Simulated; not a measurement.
**Run report: C$_{2}$H$_{6}$FNSi, single-point calculation**

System: C$_{2}$H$_{6}$FNSi, multiplicity 3.
Method: UKS wB97M-V/def2-TZVP.

Some settings of this run were made unusual or wrong on purpose. The geometry comes from this level: PBE0-D4/def2-TZVP.

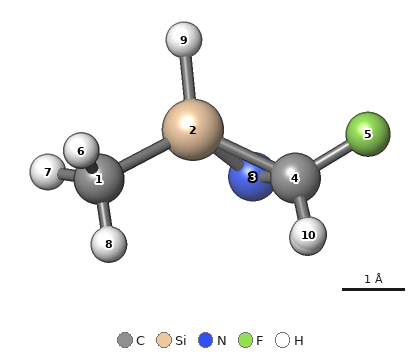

*The input geometry (ball-and-stick view, seen at a tilt; atoms are numbered from 1 in the order of the input).*

Input
```yaml
crystal:
  periodic: [false, false, false]
  atoms:
    - {symbol: C, position_ang: [-0.716745, 0.583211, -1.492204]}
    - {symbol: Si, position_ang: [0.563837, -0.091964, -0.328157]}
    - {symbol: N, position_ang: [0.168475, -1.201507, 0.897391]}
    - {symbol: C, position_ang: [0.428142, 0.053396, 1.511884]}
    - {symbol: F, position_ang: [1.521719, 0.072077, 2.362379]}
    - {symbol: H, position_ang: [-0.358928, 1.504318, -1.959735]}
    - {symbol: H, position_ang: [-0.926104, -0.133316, -2.291253]}
    - {symbol: H, position_ang: [-1.649527, 0.796973, -0.967415]}
    - {symbol: H, position_ang: [1.878014, -0.282888, -0.984673]}
    - {symbol: H, position_ang: [-0.342461, 0.605730, 2.027085]}
    - {symbol: H, position_ang: [-0.392461, 0.555730, 2.027085]}
basis:
  gaussian: {orbitals: def2-TZVP}
magnetization: {spin_polarized: true, initial_magnetization: 2}
hamiltonian: {xc: {name: wB97M-V}}
```

Machine: 4 threads of INTEL XEON PLATINUM @ 2.30GHz, 23 GiB of memory available, shared host.

Run as:
```bash
dft run in.yaml --threads 4 --pin off --events-out ev --progress --plain --max-ram 10444MiB
```

The program's output
```
Functional definition: wB97M-V
  name "wB97M-V"
  cite "Mardirossian & Head-Gordon, J. Chem. Phys. 144, 214110 (2016) doi:10.1063/1.4952647"
  cite "Becke, J. Chem. Phys. 107, 8554 (1997) doi:10.1063/1.475007"
  cite "Vydrov & Van Voorhis, J. Chem. Phys. 133, 244103 (2010) doi:10.1063/1.3521275"
  # Of w^i u^j: cxij and so on, Table III.
  parameter omega = 0.3/bohr
  parameter cx = 0.15
  parameter cx01 = 1.007
  parameter cx10 = 0.259
  parameter css00 = 0.443
  parameter css04 = -1.437
  parameter css10 = -4.535
  parameter css20 = -3.390
  parameter css43 = 4.278
  parameter cos00 = 1.000
  parameter cos10 = 1.358
  parameter cos20 = 2.924
  parameter cos21 = -8.812
  parameter cos60 = -1.390
  parameter cos61 = 9.142
  parameter b = 6.0
  parameter c = 0.01
  gx(w, u) = 1 - cx + cx01*u + cx10*w
  gss(w, u) = css00 + css04*u^4 + css10*w + css20*w^2 + css43*w^4*u^3
  gos(w, u) = cos00 + cos10*w + (cos20 + cos21*u)*w^2 + (cos60 + cos61*u)*w^6
  exchange = spin_sum(e_x_unif_sr(omega)*gx(b97_w, b97_u_x)) + cx*exact_x_sr(omega) + exact_x_lr(omega)
  correlation = spin_sum(e_c_pw_mod_same_spin*gss(b97_w, b97_u_same))
      + integral(e_c_pw_mod_opposite_spin*gos(b97_w_opposite, b97_u_opposite)) + vv10(b, c)
1187 factors; their error is unknown
311 factors; integrals over basis functions are off by at most 1.0e-5 eV
mean field evaluation 1: about -14078.7808 eV, gradient 3.8e1 eV
mean field evaluation 2: about -14080.4234 eV, gradient 3.5e1 eV
mean field evaluation 4: about -14085.7633 eV, gradient 3.1e0 eV
mean field evaluation 8: about -14085.9512 eV, gradient 3.2e-1 eV
mean field evaluation 16: about -14085.9976 eV, gradient 2.0e-2 eV
mean field evaluation 32: about -14085.9976 eV, gradient 1.3e-4 eV
mean field -14085.99758011 eV, -517.6508632370 hartree, gradient 2.8e-5 eV, S^2 2.008276; 4 other end points of the search recorded, 0 dependent functions left out
reference -14085.99762745 eV, -517.6508649768 hartree; 25, 23 occupied and 172, 174 virtual orbitals, 1187 factors
Total energy: -14085.99762745 eV, -517.6508649768 hartree
```

Outcome

| quantity | value |
| --- | --- |
| outcome | converged |
| total energy | −14085.9976 eV |
| ⟨S²⟩ | 2.008 |
| SCF solution under orbital rotations | stable |
| wall time | 18 s (CPU time 67 s) |
| peak memory | 1.1 GiB |

Diagnosis

The input was spoiled on purpose: two atoms are placed far too close. The run converged all the same; its numbers are those of the faulty input and shouldn't be used.

Hardware used: 4 threads of Intel Xeon Platinum 8581C. The machine was shared with other jobs. The program was a development build.
